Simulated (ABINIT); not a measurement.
**Positron calculation, with input and output: CsPbCl$_{3}$ (part 1 of 2)**

The run: positron calculation of CsPbCl$_{3}$ (Pm-3m, 5 atoms in the cell). Method and program: Kohn-Sham DFT of a periodic cell, PBE, JTH PAW PBE v2.0, no spin polarisation (ABINIT 10.8.3).

The structure derives from an entry of the Crystallography Open Database.

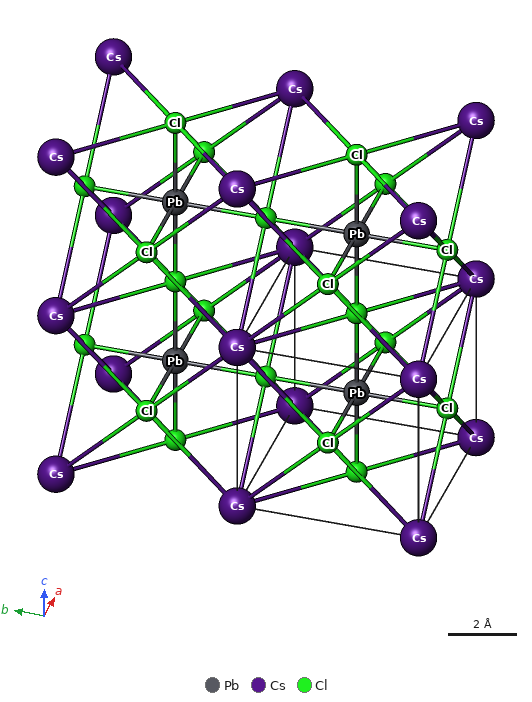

The structure as given in the input (ball-and-stick view of the cell of the calculation, repeated 1 × 2 × 2, seen at an oblique angle). An atom can appear more than once, as a periodic image.

**The input**
```
ndtset 2

pp_dirpath "./"
pseudos "Pb.GGA_PBE-JTH.xml, Cs.GGA_PBE-JTH.xml, Cl.GGA_PBE-JTH.xml"

acell 3*1.0 Angstrom
rprim
     5.6050000000     0.0000000000     0.0000000000
     0.0000000000     5.6050000000     0.0000000000
     0.0000000000     0.0000000000     5.6050000000
ntypat 3
znucl 82 55 17
natom 5
typat 1 2 3 3 3
xred
            1/2            1/2            1/2
            0.0            0.0            0.0
            1/2            0.0            1/2
            0.0            1/2            1/2
            1/2            1/2            0.0

ecut 19.0
pawecutdg 38.0

ixc 11

nstep 80

iomode 3
prteig 0
prtebands 0
prtwf 0

kptopt1 1
ngkpt1 4 4 4
nshiftk1 1
shiftk1 0.0 0.0 0.0
nband1 27
occopt1 3
tsmear1 0.05 eV
tolvrs1 1.0e-10
prtden1 1

positron2 1
ixcpositron2 11
getden2 1
kptopt2 0
nkpt2 1
kpt2 0.0 0.0 0.0
nband2 1
occopt2 2
occ2 1.0
posocc2 1.0
toldfe2 1.0e-7
nline2 10
nnsclo2 2
optforces2 0
optstress2 0
prtden2 0
```

Command:
```bash
abinit run.abi > log 2>&1
```

**Log**
```
.Version 10.8.3 of ABINIT
 DATASET    1 : space group Pm -3 m (#221); Bravais cP (primitive cubic)
================================================================================
 Values of the parameters that define the memory need for DATASET  1.
     intxc =       0    ionmov =       0      iscf =      17    lmnmax =      18
     lnmax =       6     mgfft =      45  mpssoang =       3    mqgrid =    3001
     natom =       5  nloc_mem =       2    nspden =       1   nspinor =       1
    nsppol =       1      nsym =      48    n1xccc =       1    ntypat =       3
    occopt =       3   xclevel =       2
       mpw =        4713          nfft =       91125          nkpt =          10
 PAW method is used; the additional fine FFT grid is defined by:
   mgfftf=        60    nfftf =    216000
================================================================================
================================================================================

 DATASET    2 : space group Pm -3 m (#221); Bravais cP (primitive cubic)
================================================================================
 Values of the parameters that define the memory need for DATASET  2.
     intxc =       0    ionmov =       0      iscf =      17    lmnmax =      18
     lnmax =       6     mgfft =      45  mpssoang =       3    mqgrid =    3001
     natom =       5  nloc_mem =       2    nspden =       1   nspinor =       1
    nsppol =       1      nsym =      48    n1xccc =       1    ntypat =       3
    occopt =       2   xclevel =       2
       mpw =        2349          nfft =       91125          nkpt =           1
 PAW method is used; the additional fine FFT grid is defined by:
   mgfftf=        60    nfftf =    216000
================================================================================
================================================================================

--------------------------------------------------------------------------------
------------- Echo of variables that govern the present computation ------------
--------------------------------------------------------------------------------
 -outvars: echo values of preprocessed input variables --------
            acell      1.8897261259E+00  1.8897261259E+00  1.8897261259E+00 Bohr
              amu      2.07200000E+02  1.32905430E+02  3.54527000E+01
             ecut      1.90000000E+01 Hartree
           getden1          0
           getden2          1
              ixc          11
      ixcpositron1          1
      ixcpositron2         11
           jdtset        1    2
           kptopt1          1
           kptopt2          0
         kptrlatt        4    0    0      0    4    0      0    0    4
          kptrlen1     4.23676597E+01
          kptrlen2     3.00000000E+01
            natom           5
            nband1         27
            nband2          1
           ndtset           2
            ngfft          45      45      45
          ngfftdg          60      60      60
             nkpt1         10
             nkpt2          1
            nline1          4
            nline2         10
           nnsclo1          0
           nnsclo2          2
            nstep          80
             nsym          48
           ntypat           3
           occopt1          3
           occopt2          2
        optforces1          2
        optforces2          0
        optstress1          1
        optstress2          0
        pawecutdg      3.80000000E+01 Hartree
         positron1          0
         positron2          1
           prtden1          1
           prtden2          0
        prtebands           0
           prteig           0
            prtwf           0
            rprim      5.6050000000E+00  0.0000000000E+00  0.0000000000E+00
                       0.0000000000E+00  5.6050000000E+00  0.0000000000E+00
                       0.0000000000E+00  0.0000000000E+00  5.6050000000E+00
           shiftk1     0.00000000E+00  0.00000000E+00  0.00000000E+00
           shiftk2     5.00000000E-01  5.00000000E-01  5.00000000E-01
          spgroup         221
           toldfe1     0.00000000E+00 Hartree
           toldfe2     1.00000000E-07 Hartree
           tolvrs1     1.00000000E-10
           tolvrs2     0.00000000E+00
           tsmear1     1.83746611E-03 Hartree
           tsmear2     1.00000000E-02 Hartree
            typat      1  2  3  3  3
           useylm           1
           xangst      2.8025000000E+00  2.8025000000E+00  2.8025000000E+00
                       0.0000000000E+00  0.0000000000E+00  0.0000000000E+00
                       2.8025000000E+00  0.0000000000E+00  2.8025000000E+00
                       0.0000000000E+00  2.8025000000E+00  2.8025000000E+00
                       2.8025000000E+00  2.8025000000E+00  0.0000000000E+00
            xcart      5.2959574679E+00  5.2959574679E+00  5.2959574679E+00
                       0.0000000000E+00  0.0000000000E+00  0.0000000000E+00
                       5.2959574679E+00  0.0000000000E+00  5.2959574679E+00
                       0.0000000000E+00  5.2959574679E+00  5.2959574679E+00
                       5.2959574679E+00  5.2959574679E+00  0.0000000000E+00
             xred      5.0000000000E-01  5.0000000000E-01  5.0000000000E-01
                       0.0000000000E+00  0.0000000000E+00  0.0000000000E+00
                       5.0000000000E-01  0.0000000000E+00  5.0000000000E-01
                       0.0000000000E+00  5.0000000000E-01  5.0000000000E-01
                       5.0000000000E-01  5.0000000000E-01  0.0000000000E+00
            znucl       82.00000   55.00000   17.00000

================================================================================

 chkinp: Checking input parameters for consistency, jdtset=   1.

 chkinp: Checking input parameters for consistency, jdtset=   2.

================================================================================
== DATASET  1 ==================================================================

--- !DatasetInfo
iteration_state: {dtset: 1, }
dimensions: {natom: 5, nkpt: 10, mband: 27, nsppol: 1, nspinor: 1, nspden: 1, mpw: 4713, }
cutoff_energies: {ecut:  19.0, pawecutdg:  38.0, }
electrons: {nelect:   4.40000000E+01, charge:   0.00000000E+00, occopt:   3.00000000E+00, tsmear:   1.83746611E-03, }
meta: {optdriver: 0, ionmov: 0, optcell: 0, iscf: 17, paral_kgb: 0, }
...

 Exchange-correlation functional for the present dataset will be:
  GGA: Perdew-Burke-Ernzerhof functional - ixc=11
  J.P.Perdew, K.Burke, M.Ernzerhof, PRL 77, 3865 (1996)

 Real(R)+Recip(G) space primitive vectors, cartesian coordinates (Bohr,Bohr^-1):
 R(1)= 10.5919149  0.0000000  0.0000000  G(1)=  0.0944116  0.0000000  0.0000000
 R(2)=  0.0000000 10.5919149  0.0000000  G(2)=  0.0000000  0.0944116  0.0000000
 R(3)=  0.0000000  0.0000000 10.5919149  G(3)=  0.0000000  0.0000000  0.0944116
 Unit cell volume ucvol=  1.1882928E+03 bohr^3
 Angles (23,13,12)=  9.00000000E+01  9.00000000E+01  9.00000000E+01 degrees

 Coarse grid specifications (used for wave-functions):

 getcut: wavevector=  0.0000  0.0000  0.0000  ngfft=  45  45  45
         ecut(hartree)=     19.000   => boxcut(ratio)=   2.11708

 Fine grid specifications (used for densities):

 getcut: wavevector=  0.0000  0.0000  0.0000  ngfft=  60  60  60
         ecut(hartree)=     38.000   => boxcut(ratio)=   2.04136

--- Pseudopotential description ------------------------------------------------
- pspini: atom type   1  psp file is ./Pb.GGA_PBE-JTH.xml
 Pseudopotential format is: paw10
 basis_size (lnmax)=  6 (lmn_size= 18), orbitals=   0   0   1   1   2   2
 Spheres core radius: rc_sph= 2.40264019
 Shapefunction is BESSEL type: shapef(r,l)=aa(1,l)*jl(q(1,l)*r)+aa(2,l)*jl(q(2,l)*r)
 Radius for shape functions =  2.00872932
 Compensation charge density is not taken into account in XC energy/potential

- pspini: atom type   2  psp file is ./Cs.GGA_PBE-JTH.xml
 Pseudopotential format is: paw10
 basis_size (lnmax)=  6 (lmn_size= 18), orbitals=   0   0   1   1   2   2
 Spheres core radius: rc_sph= 2.20660278
 Shapefunction is SIN type: shapef(r)=[sin(pi*r/rshp)/(pi*r/rshp)]**2
 Radius for shape functions =  2.00394208
 Compensation charge density is not taken into account in XC energy/potential

- pspini: atom type   3  psp file is ./Cl.GGA_PBE-JTH.xml
 Pseudopotential format is: paw10
 basis_size (lnmax)=  4 (lmn_size=  8), orbitals=   0   0   1   1
 Spheres core radius: rc_sph= 1.80364889
 Shapefunction is SIN type: shapef(r)=[sin(pi*r/rshp)/(pi*r/rshp)]**2
 Radius for shape functions =  1.25423680
 Compensation charge density is not taken into account in XC energy/potential

   3.97781799E+03                                ecore*ucvol(ha*bohr**3)
--------------------------------------------------------------------------------

================================================================================

--- !BeginCycle
iteration_state: {dtset: 1, }
solver: {iscf: 17, nstep: 80, nline: 4, wfoptalg: 10, }
tolerances: {tolvrs: 1.00E-10, }
...

     iter   Etot(hartree)      deltaE(h)  residm     nres2
 ETOT  1  -125.34365626171    -1.253E+02 1.449E+00 7.750E+00
 ETOT  2  -127.42681606124    -2.083E+00 1.259E-01 1.604E+01
 ETOT  3  -127.34092189809     8.589E-02 2.693E-02 5.510E+00
 ETOT  4  -127.30227429910     3.865E-02 3.432E-02 4.701E-01
 ETOT  5  -127.30632561683    -4.051E-03 8.446E-03 2.026E-01
 ETOT  6  -127.30475622312     1.569E-03 7.712E-03 1.479E-02
 ETOT  7  -127.30509358004    -3.374E-04 2.109E-03 2.578E-03
 ETOT  8  -127.30514067840    -4.710E-05 7.636E-04 5.775E-04
 ETOT  9  -127.30514271716    -2.039E-06 4.109E-04 1.435E-04
 ETOT 10  -127.30514110316     1.614E-06 1.422E-04 4.062E-05
 ETOT 11  -127.30514036318     7.400E-07 1.371E-04 6.010E-06
 ETOT 12  -127.30514039328    -3.010E-08 3.414E-05 1.909E-06
 ETOT 13  -127.30514037214     2.114E-08 4.601E-05 1.982E-07
 ETOT 14  -127.30514037625    -4.112E-09 3.322E-05 2.016E-08
 ETOT 15  -127.30514037666    -4.082E-10 3.041E-05 1.904E-09
 ETOT 16  -127.30514037670    -3.308E-11 1.902E-05 3.977E-10
 ETOT 17  -127.30514037669     5.031E-12 2.118E-05 1.196E-10
 ETOT 18  -127.30514037669    -2.387E-12 1.082E-05 1.081E-11

 At SCF step   18       nres2   =  1.08E-11 < tolvrs=  1.00E-10 =>converged.

 Cartesian components of stress tensor (hartree/bohr^3)
  sigma(1 1)= -5.31238890E-05  sigma(3 2)=  0.00000000E+00
  sigma(2 2)= -5.31238890E-05  sigma(3 1)=  0.00000000E+00
  sigma(3 3)= -5.31238890E-05  sigma(2 1)=  0.00000000E+00

--- !ResultsGS
iteration_state: {dtset: 1, }
comment   : Summary of ground state results
lattice_vectors:
- [ 10.5919149,   0.0000000,   0.0000000, ]
- [  0.0000000,  10.5919149,   0.0000000, ]
- [  0.0000000,   0.0000000,  10.5919149, ]
lattice_lengths: [  10.59191,   10.59191,   10.59191, ]
lattice_angles: [ 90.000,  90.000,  90.000, ] # degrees, (23, 13, 12)
lattice_volume:   1.1882928E+03
convergence: {deltae: -2.387E-12, res2:  1.081E-11, residm:  1.082E-05, diffor: null, }
etotal    :  -1.27305140E+02
entropy   :   0.00000000E+00
fermie    :   1.08034233E-01
cartesian_stress_tensor: # hartree/bohr^3
- [ -5.31238890E-05,   0.00000000E+00,   0.00000000E+00, ]
- [  0.00000000E+00,  -5.31238890E-05,   0.00000000E+00, ]
- [  0.00000000E+00,   0.00000000E+00,  -5.31238890E-05, ]
pressure_GPa:   1.5630E+00
xred      :
- [  5.0000E-01,   5.0000E-01,   5.0000E-01, Pb]
- [  0.0000E+00,   0.0000E+00,   0.0000E+00, Cs]
- [  5.0000E-01,   0.0000E+00,   5.0000E-01, Cl]
- [  0.0000E+00,   5.0000E-01,   5.0000E-01, Cl]
- [  5.0000E-01,   5.0000E-01,   0.0000E+00, Cl]
cartesian_forces: # hartree/bohr
- [ -0.00000000E+00,  -0.00000000E+00,  -0.00000000E+00, ]
- [ -0.00000000E+00,  -0.00000000E+00,  -0.00000000E+00, ]
- [ -0.00000000E+00,  -0.00000000E+00,  -0.00000000E+00, ]
- [ -0.00000000E+00,  -0.00000000E+00,  -0.00000000E+00, ]
- [ -0.00000000E+00,  -0.00000000E+00,  -0.00000000E+00, ]
force_length_stats: {min:   0.00000000E+00, max:   0.00000000E+00, mean:   0.00000000E+00, }
...

 Integrated electronic density in atomic spheres:
 ------------------------------------------------
 Atom  Sphere_radius  Integrated_density
    1        2.40264         11.33209195
    2        2.20660          5.37442644
    3        1.80365          4.35100073
    4        1.80365          4.35100073
    5        1.80365          4.35100073

================================================================================

 ----iterations are completed or convergence reached----
```

Timing: the ABINIT run behind this (5 atoms in its input) took 2.3 min of wall time on one thread of AMD EPYC 7571. The host was shared with other jobs.
